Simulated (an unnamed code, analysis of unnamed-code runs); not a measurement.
# The antisite W_Na in Na2WO4 (Fd-3m) at charge +3, part 2 of 2

Wanted: the geometry of W_Na at charge +3 in Na2WO4 (Fd-3m), and the states that it brings. We take a cell of 56 host atoms with 1 Na taken out and 1 W put in.

unnamed code; plane-wave PAW DFT, PBEsol; relaxation and single points of a defect supercell at fixed charge in a uniform background.

So far: Set-up; Relaxation, PBEsol.

### Step 2. Relaxation, PBEsol (continued)

Level of this step: plane-wave PAW DFT, PBEsol; relaxation of all atoms of a defect supercell at fixed charge in a uniform background; PAW set soft_1 (unnamed code).

The steps of the relaxation:

| step | energy less that of the first step (eV) | largest force component (eV/Å) |
| --- | --- | --- |
| 1 | 0.0000 | 5.6818 |
| 2 | -4.9392 | 2.7636 |
| 3 | -6.5388 | 0.8407 |
| 4 | -6.7334 | 0.3821 |
| 5 | -6.8196 | 0.0353 |
| 6 | -6.8232 | 0.0197 |
| 7 | -6.8241 | 0.0162 |
| 8 | -6.8157 | 0.1505 |
| 9 | -6.8246 | 0.0229 |
| 10 | -6.8024 | 0.2048 |
| 11 | -6.8252 | 0.0286 |
| 12 | -6.8260 | 0.0366 |
| 13 | -6.8268 | 0.0322 |
| 14 | -6.8012 | 0.2582 |
| 15 | -6.8279 | 0.0363 |
| 16 | -6.8277 | 0.0792 |
| 17 | -6.8287 | 0.0229 |
| 18 | -6.8288 | 0.0230 |
| 19 | -6.8289 | 0.0067 |
| 20 | -6.8289 | 0.0067 |

Relaxation steps 8, 10, 14, 16 were tried and not accepted.

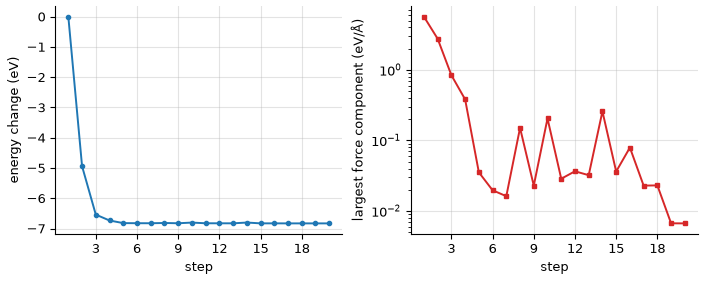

Energy and largest force along the relaxation.

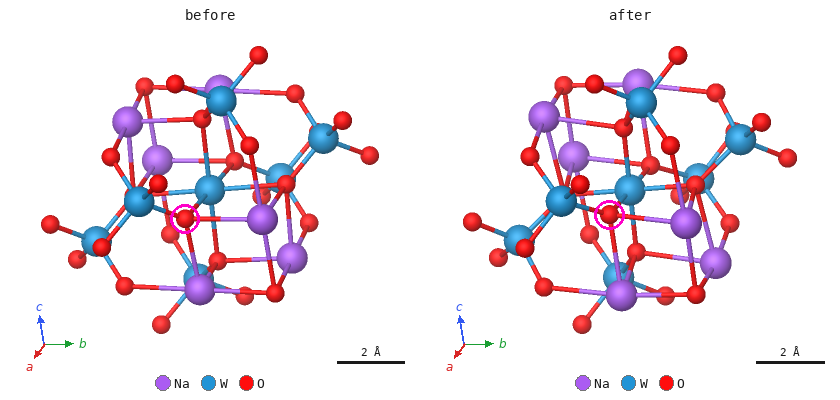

Before and after: the atoms that start within 5 Å of the centre. O29, which moves most, is ringed if it is among them.

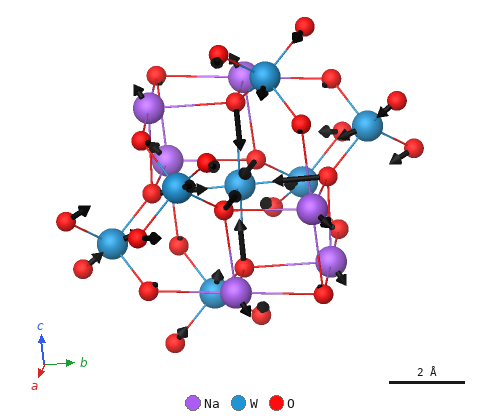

Displacements in the relaxation from the typed sites near the centre, exaggerated, the mean shift taken out; the longest in the cell stands for 0.37 Å.

The atoms that moved most (Å, from the sites as typed, ahead of the random displacement, the mean shift of all atoms taken out):

| atom | dx | dy | dz | length |
| --- | --- | --- | --- | --- |
| O29 | -0.364 | 0.042 | -0.007 | 0.366 |
| O47 | 0.364 | -0.042 | 0.007 | 0.366 |
| O28 | 0.041 | -0.363 | -0.005 | 0.365 |
| O43 | -0.041 | 0.363 | 0.005 | 0.365 |
| O39 | -0.002 | -0.003 | 0.333 | 0.333 |
| O55 | 0.002 | 0.003 | -0.333 | 0.333 |
| O25 | -0.133 | 0.118 | -0.050 | 0.185 |
| O42 | 0.133 | -0.118 | 0.050 | 0.185 |

The largest force component ends at 0.0067 eV/Å, within the tolerance of 0.01 eV/Å. The energy fell by 6.83 eV, counted from the randomly displaced start.

Neighbours of W11 at the end:

| atom | distance (Å) |
| --- | --- |
| O47 | 2.024 |
| O29 | 2.024 |
| O28 | 2.025 |
| O43 | 2.025 |
| O39 | 2.057 |
| O55 | 2.057 |
| Na8 | 3.334 |
| Na7 | 3.334 |
| Na3 | 3.335 |
| Na1 | 3.335 |
| Na15 | 3.364 |
| Na14 | 3.364 |

### Step 3. Levels and charges at this geometry

This run also reports how far each state near the gap is spread, and the spin density at the nuclei.

qp3_M2.point/input.yaml

```yaml
crystal:
  checkpoint: "../qp3_M2.relax_smeared.run"
  host: checkpoint
total_charge: 3
basis:
  ecutwfc: 420
  xc_grid: 2
hamiltonian:
  xc: pbesol
  pseudopotentials: { kind: paw, paw: { folder: soft_1 }, xc_functional: pbe }
kpoints:
  mp_grid: { grid: [1, 1, 1] }
magnetization:
  spin_polarized: true
  initial_magnetization: 2
  spin_locking: { lock_magnetization: hard }
scf:
  occupations: { method: fermi_dirac, width: 0.01 }
  max_iter: 60
output:
  forces: true
  eigenvalues: true
  charged_corrections:
    epsilon: 2.86
    static_epsilon: 6.1
    defect_position: [0.875, 0.375, 0.625]
  eigenstates: { localisation: true }
  populations: true
  efg: {}
  band_densities: [{ bands: [v1, v1] }, { bands: [c1, c1] }]
  write_density: true
  write_potential: true
  volumetric_format: npy
checkpoint:
  read: "../qp3_M2.relax_smeared.run"
  write: "../qp3_M2.point.run"
  compress: false
  write_wavefunctions: false
  write_every: 100000
```

Command:

```
$ dft run input.yaml --threads 4 --pin off --max-ram 11304MiB --backend cpu --events-out ev --progress --plain --runs-dir out
```

Numbers of over 12 decimals in the logs are rounded to 6 here.

Log:

```text
[...]
Warning: the atoms were moved onto the symmetric positions of the space group found under crystal.symmetry.tolerance 1.0e-5 (fractional; [...]
Warning: checkpoint.read: the run can stay near the saved state's solution: 50 site(s) moved relative to the saved geometry (max |Δs| = 6.494e-6 fractional); [...]
crystal.checkpoint: the structure is that of <dir>, a `relax` run, at its step 20: its result, under pbesol at a charge of 3 e; 56 atoms read, 0 with a starting moment; crystal.structure_sha256 for this input is
W: output.efg is read without spin–orbit coupling, which moves field gradients at and beside such atoms by some per cent and up to a factor of two; PAW files take it under magnetization.noncollinear and magnetization.spin_orbit
[...]
Crystal: 56 atoms, lattice volume = 755.765 Å³
Basis set: ecut = 420 eV, 14771 PW (Γ), exchange–correlation on 128×128×128 points (8 copies of the dense FFT grid, shifted against one another)
Bands: 282, of which v1, the nominal top of the filled ones, is band 225 counted from 1 (224 counted from 0)
Symmetry: 2 space group operations
[...]
k-points: 1
[...]
Starting moments: Σ|m| = 2 μB on 56 of 56 sites; this step starts from the density that it was given
[...]
SCF iter   1: F=—  HF=-132461.758716 eV  |F-HF|=—  |Δ(HF+E_count)|=         —  Δρ=1.12e-6 (↑1.12e-6 ↓1.08e-6)  dr2=1.34e-8  dr2_m=4.71e-9  M=2.000 μB ∫|m|=2.137 μB  β_m=0.30  ethr=2.69e-7  ⟨swp⟩=5.0  Hψ=3340  notcnv=0
eigensolver tolerance schedule: the retry pair's looser diagonalisation over-reported the residual by 89992.26 of it (diagonalisation noise at an unbounded share of the residual, at the tolerance the schedule requests for it); [...]
[...]
spin=Collinear: Resta preconditioning applied to the charge; magnetization (m = ρ↑ − ρ↓) channel mixes plain (no charge-response kernel on spin).
SCF iter   2: F=—  HF=-132461.760445 eV  |F-HF|=—  |Δ(HF+E_count)|=   1.73e-3  Δρ=6.91e-7 (↑6.91e-7 ↓6.72e-7)  dr2=2.86e-9  dr2_m=2.29e-9  M=2.000 μB ∫|m|=2.137 μB  β_m=0.31  ethr=2.99e-12  ⟨swp⟩=7.0  Hψ=4025  notcnv=0
SCF iter   3: F=-132461.760445 eV  HF=-132461.760445 eV  |F-HF|=1.08e-9  |Δ(HF+E_count)|=  8.44e-10  Δρ=4.54e-7 (↑4.54e-7 ↓4.39e-7)  dr2=5.97e-10  dr2_m=1.15e-9  M=2.000 μB ∫|m|=2.137 μB  ethr=1.00e-12  ⟨swp⟩=6.0  Hψ=2225  notcnv=0
SCF 1 converged in 3 iterations: F = -132461.760445 eV  dr2 = 5.97e-10
[...]
SCF converged after 3 iterations
Magnetization: 2.0000 μB (226.0000 up, 224.0000 down)
Absolute magnetization: 2.1465 μB (∫|ρ↑−ρ↓|, with the PAW one-centre terms)
[...]
Per-site moments (μB) at R_I (Å): [(0.000163905, 0.952138), (0.000122112, 0.968720), (0.000163905, 0.952138), [... 53 left out ...]
Free energy (F): -132461.760445 eV
[...]
Internal energy: -132461.758596 eV  (E = F + TS)
E sigma→0 (E₀):  -132461.759521 eV
Entropy (-TS):   -0.001849 eV (-0.033 meV/atom)
Fermi energy:    7.457674 (↑ 7.457674, ↓ 6.411832) eV
[...]
--- Forces (eV/Å), atoms counted from 1 ---
  atom   1  Na     0.00004070     0.00046448     0.00092037
  atom   2  Na     0.00036487    -0.00024488     0.00036396
  atom   3  Na    -0.00004070    -0.00046448    -0.00092037
  [... 3 atoms left out ...]
  atom   7  Na    -0.00041774    -0.00075549    -0.00058031
  atom   8  Na     0.00041774     0.00075549     0.00058031
  [... 2 atoms left out ...]
  atom  11  W      0.00000000     0.00000000     0.00000000
  [... 16 atoms left out ...]
  atom  28  O      0.00177263    -0.00127239    -0.00329587
  atom  29  O      0.00221495    -0.00335651     0.00345518
  [... 9 atoms left out ...]
  atom  39  O      0.00222996     0.00259759     0.00281327
  [... 3 atoms left out ...]
  atom  43  O     -0.00177263     0.00127239     0.00329587
  [... 3 atoms left out ...]
  atom  47  O     -0.00221495     0.00335651    -0.00345518
  [... 7 atoms left out ...]
  atom  55  O     -0.00222996    -0.00259759    -0.00281327
  [... 1 atom left out ...]
  max |Σ_I F_I| component: 4.12e-18 eV/Å
--- PAW observables at the nuclei: V_zz in 10²¹ V/m², potentials from the cell's mean, atoms counted from 1 ---
  [... 4 lines on atoms farther from the defect left out ...]
  atom   3  Na V_zz =    +0.762997   η = 0.8579   by run symmetry: allowed
            electrostatic potential = -980.248400 V   contact ρ = 5894.852195 e/Å³   contact ρ_s (e/Å³): all electrons -0.000040, valence -0.000032
  [... 6 lines on atoms farther from the defect left out ...]
  atom   7  Na V_zz =    +0.761004   η = 0.8642   by run symmetry: allowed
[...]
atom   8  Na V_zz =    +0.761004   η = 0.8642   by run symmetry: allowed
[...]
atom  11  W  V_zz =   +23.058184   η = 0.2304   by run symmetry: allowed
[...]
atom  28  O  V_zz =    +4.960354   η = 0.2443   by run symmetry: allowed
[...]
atom  29  O  V_zz =    +4.951353   η = 0.2415   by run symmetry: allowed
[...]
atom  39  O  V_zz =    +5.225672   η = 0.2287   by run symmetry: allowed
[...]
atom  43  O  V_zz =    +4.960354   η = 0.2443   by run symmetry: allowed
[...]
atom  47  O  V_zz =    +4.951353   η = 0.2415   by run symmetry: allowed
[...]
atom  55  O  V_zz =    +5.225672   η = 0.2287   by run symmetry: allowed
[...]
--- Charged-cell corrections in eV (Makov–Payne, q = +3.000 e, ε = 2.860 of the electrons, 6.100 with the ions) ---
[...]
E_corr1          = +7.057337  (monopole, q²α_M/2εL)
  F Makov-Payne    = n/a  (the rows are of the electrons' constant alone; dft place-levels tells what screens the charge)
[...]
--- Band table (eV) ---
[...]
--- Löwdin populations: 56 sites ---
  site symbol       q [e]    m [muB]
     0     Na      8.2563     0.0019
     1     Na      8.2606     0.0003
     2     Na      8.2563     0.0019
  [... 3 atoms left out ...]
     6     Na      8.2562     0.0019
     7     Na      8.2562     0.0019
  [... 2 atoms left out ...]
    10      W     12.4851     1.5375
  [... 16 atoms left out ...]
    27      O      6.6920     0.0080
    28      O      6.6922     0.0079
  [... 9 atoms left out ...]
    38      O      6.6926     0.0141
  [... 3 atoms left out ...]
    42      O      6.6920     0.0080
  [... 3 atoms left out ...]
    46      O      6.6922     0.0079
  [... 7 atoms left out ...]
    54      O      6.6926     0.0141
  [... 1 atom left out ...]
  spilling = 0.004525 (of n_electrons = 450.000000)
--- Band densities, each state counted as filled ---
  window                                       electrons  max residual (eV)  cut levels
  bands: [v1, v1]                    1.000000 + 1.000000             1.4e-4           0
  bands: [c1, c1]                    1.000000 + 1.000000             1.3e-4           0
```

The job ended after 19 s (4 threads of Arm Neoverse V1, shared host; peak memory 1.4 GiB).

Reading the cycles: dr2 is the Hartree energy of the density residual (eV), the measure of convergence; HF is the Harris–Foulkes estimate of the energy, which meets the free energy F at convergence.

From eigenstates.tsv, first k-point; energies on the run's zero. The participation number counts the atoms that a state is spread over, of 56; bands count from 0.

| spin | band | energy (eV) | occupation | participation | largest share on | share |
| --- | --- | --- | --- | --- | --- | --- |
| down | 218 | 4.684 | 1.00 | 9.1 | O38 | 0.21 |
| down | 219 | 4.714 | 1.00 | 8.5 | O30 | 0.17 |
| down | 220 | 4.737 | 1.00 | 10.2 | O30 | 0.15 |
| down | 221 | 4.755 | 1.00 | 9.3 | O34 | 0.16 |
| down | 222 | 4.782 | 1.00 | 9.7 | O34 | 0.15 |
| down | 223 | 4.835 | 1.00 | 7.3 | O26 | 0.15 |
| down | 224 | 7.988 | 0.00 | 4.0 | W11 | 0.48 |
| down | 225 | 8.331 | 0.00 | 3.7 | W11 | 0.51 |
| down | 226 | 8.401 | 0.00 | 4.8 | W11 | 0.44 |
| down | 227 | 9.256 | 0.00 | 13.1 | W17 | 0.12 |
| down | 228 | 9.319 | 0.00 | 19.7 | W20 | 0.08 |
| up | 220 | 4.732 | 1.00 | 10.1 | O30 | 0.15 |
| up | 221 | 4.753 | 1.00 | 9.3 | O34 | 0.16 |
| up | 222 | 4.779 | 1.00 | 9.5 | O34 | 0.16 |
| up | 223 | 4.835 | 1.00 | 7.3 | O26 | 0.15 |
| up | 224 | 7.121 | 1.00 | 3.0 | W11 | 0.57 |
| up | 225 | 7.418 | 0.98 | 3.4 | W11 | 0.53 |
| up | 226 | 7.497 | 0.02 | 3.5 | W11 | 0.52 |
| up | 227 | 9.155 | 0.00 | 13.0 | W17 | 0.12 |
| up | 228 | 9.222 | 0.00 | 18.0 | W11 | 0.11 |
| up | 229 | 9.316 | 0.00 | 24.0 | W19 | 0.11 |
| up | 230 | 9.526 | 0.00 | 11.7 | W17 | 0.14 |

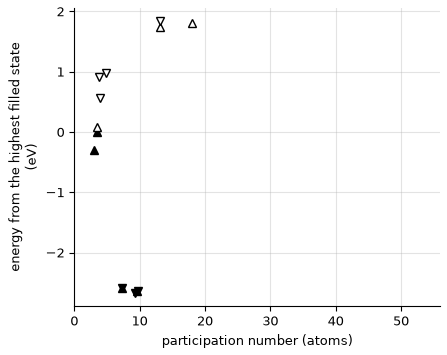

States next to the filling edge at the first k-point: energy against spread. Filled marks are occupied, open marks empty; triangles up and down are the spins.

Under PBEsol at the zone centre alone, the highest filled state is spin up, spread over 3 of 56 atoms, and the lowest empty one, 0.08 eV above it, is spin up, spread over 4 of 56 atoms.

Valence electrons by atom (Löwdin), nearest atoms first, with the excess over far atoms of the same element, which can also hold differences between inequivalent host sites (the log counts sites from 0):

| atom | distance from the centre (Å) | electrons | excess |
| --- | --- | --- | --- |
| W11 | 0.01 | 12.485 | 0.263 |
| O47 | 2.02 | 6.692 | 0.008 |
| O28 | 2.02 | 6.692 | 0.008 |
| O43 | 2.03 | 6.692 | 0.008 |
| O29 | 2.03 | 6.692 | 0.008 |
| O55 | 2.05 | 6.693 | 0.009 |
| O39 | 2.06 | 6.693 | 0.009 |
| Na3 | 3.33 | 8.256 | -0.001 |

The largest moments in the atoms' spheres: W11 0.78, W19 0.02, W22 0.02, W20 0.01, W21 0.01, W17 0.01 μB.

Contact couplings A = (2/3) μ0 ge μB gN μN ρs / (2S h), for each element's most abundant magnetic isotope:

| atom | isotope | distance from the centre (Å) | contact spin density (e/Å³) | A (MHz) |
| --- | --- | --- | --- | --- |
| W11 | 183W | 0.01 | -4.42 | -61.7 |
| W17 | 183W | 3.62 | 0.770 | 10.7 |
| W24 | 183W | 3.61 | 0.770 | 10.7 |
| W20 | 183W | 3.62 | 0.740 | 10.3 |
| W21 | 183W | 3.62 | 0.740 | 10.3 |
| W19 | 183W | 3.64 | 0.185 | 2.6 |
| W22 | 183W | 3.64 | 0.185 | 2.6 |
| O29 | 17O | 2.03 | 0.0545 | -2.4 |
| O47 | 17O | 2.02 | 0.0545 | -2.4 |
| O28 | 17O | 2.02 | 0.0515 | -2.3 |

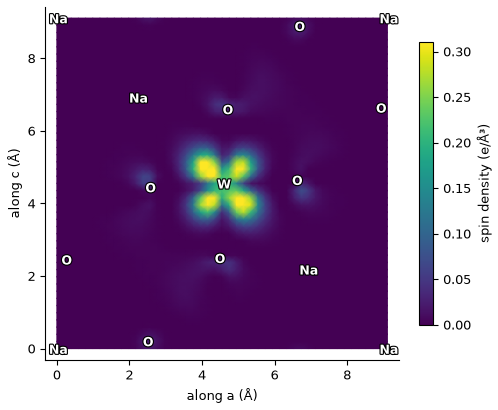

Spin density in the ac plane at fractional y = 0.375, through the centre, with atoms of Na and W and O within 0.45 Å of it.

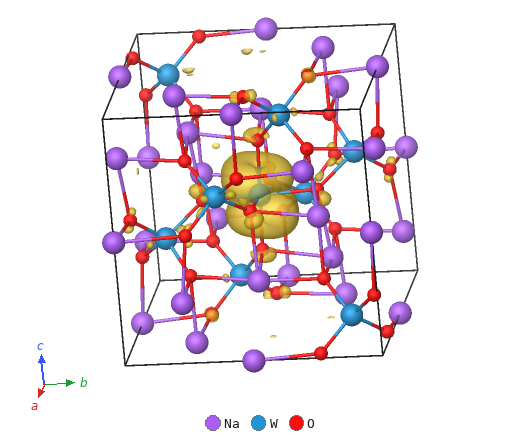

Surface of spin density = 0.023 e/Å³, which holds about 70 % of the integral of its size.

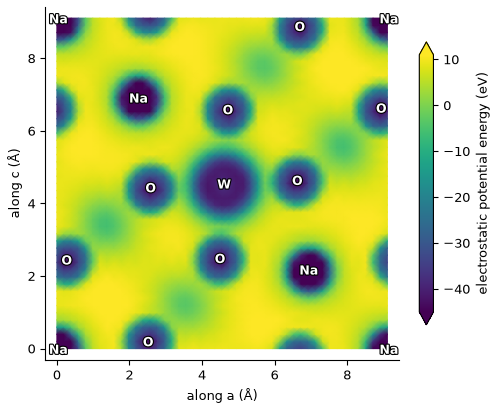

Electrostatic potential energy in the ac plane at fractional y = 0.375, through the centre, with atoms of Na and W and O within 0.45 Å of it. With pseudopotentials it is smooth inside the atoms' cores, unlike the true potential.

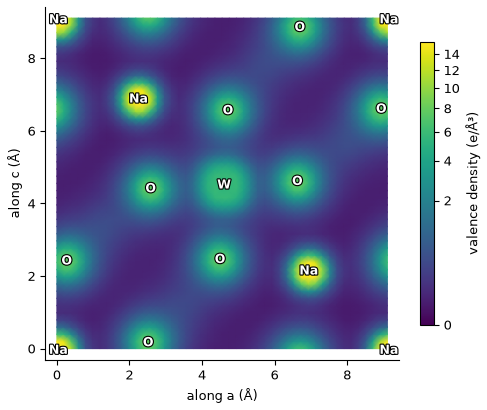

Valence density in the ac plane at fractional y = 0.375, through the centre, with atoms of Na and W and O within 0.45 Å of it. It is the smooth field of the valence electrons, not physical close to the nuclei. The colour scale is stretched toward low values.

### Step 4. Results

* charge: +3
* total moment: 2.00 μB, locked in the input
* energy gained in the first finished relaxation of this state as set up: 6.83 eV, from the randomly displaced start
* largest displacement from the ideal sites: 0.37 Å
* neighbours of W11: O 2.02, O 2.02, O 2.02, O 2.02, O 2.06, O 2.06 Å
* move of W11 off its site: 0.00 Å
* highest filled state at the first k-point: spin up, spread over 3 of 56 atoms
* lowest empty state at the first k-point: 0.08 eV above it, spin up, spread over 4 of 56 atoms
* largest contact hyperfine coupling: -62 MHz (183W, W11)

What this shows: At charge +3 the cell relaxes by 6.83 eV from its start (a figure that depends in part on that start) in its first finished relaxation; after the last one (PBEsol) atoms stand up to 0.37 Å from the ideal sites; at the first k-point the highest filled state is spread over 3 of 56 atoms and the lowest empty one lies 0.08 eV above it. The energy fell by 6.829 eV from the randomly displaced start; against the sites as typed, O29 ends farthest off, by 0.37 Å, once the mean shift is taken out. Keep in mind: sampling at the zone centre alone can move energies of charged and open-shell states by tenths of an eV or more in cells of this size; PBEsol makes the gap too small and tends to spread out bound carriers; spin–orbit coupling, which can matter with heavy atoms, is left out.

[Logs are printed without paths, hosts, clocks, repeated set-up lines and the standing remarks that a program may print on its own settings, such as how far it seeks lower states.]

[Hosts, paths, dates, database ids (printed as entryN), source tags and the programs' standing remarks are cut or masked in the printed files.]

[A defect's name tells the site on which it was built; relaxed atoms can leave that site.]

[For some hosts the program warned that the k-mesh of the response run may be too coarse for force constants and the static dielectric constant; such warnings are not shown here.]
